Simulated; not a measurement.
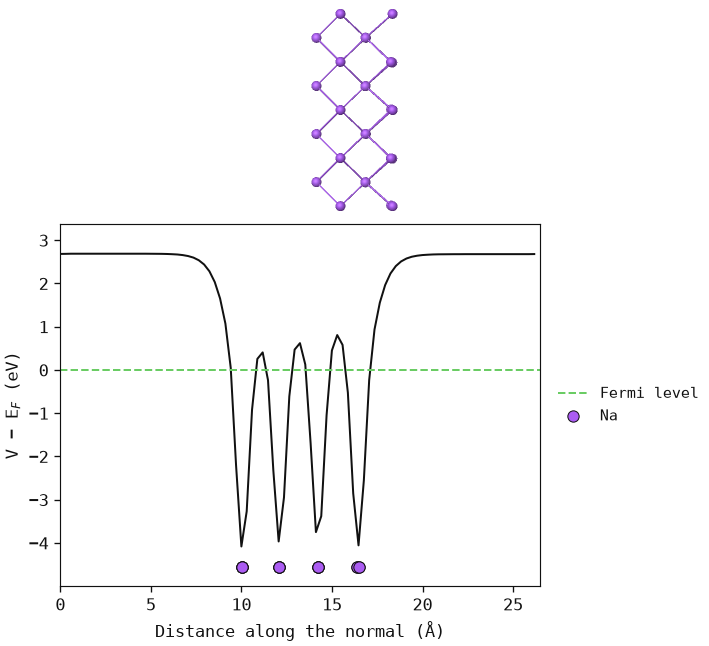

Plane-averaged electrostatic potential energy of an electron across the slab; circles at the bottom mark the heights of the atoms. The structure is drawn too. System: a (100) slab cut from Na (Im-3m), 16 atoms in the cell, the slab at its places in the relaxed adsorbed structure. Computed with an electronic-structure code: DFT PBE+D3(BJ), scalar-relativistic, plane waves, PAW, no spin polarisation, 3×3×1 k mesh, 420 eV cutoff.

The work function is 2.68 eV on the top face and 2.69 eV on the bottom face. The two vacuum levels nearly agree, so the slab has next to no dipole along its normal. The outermost atoms are 6.5 Å apart, which leaves 20.0 Å of vacuum in a cell 26.5 Å high.

Timing: the PBE+D3(BJ) single point behind this (16 atoms in its input) took 28 s on 4 threads of Arm Neoverse V1, with a peak memory of 3.1 GiB. The host was shared, so the time is rough. The program was a development build.
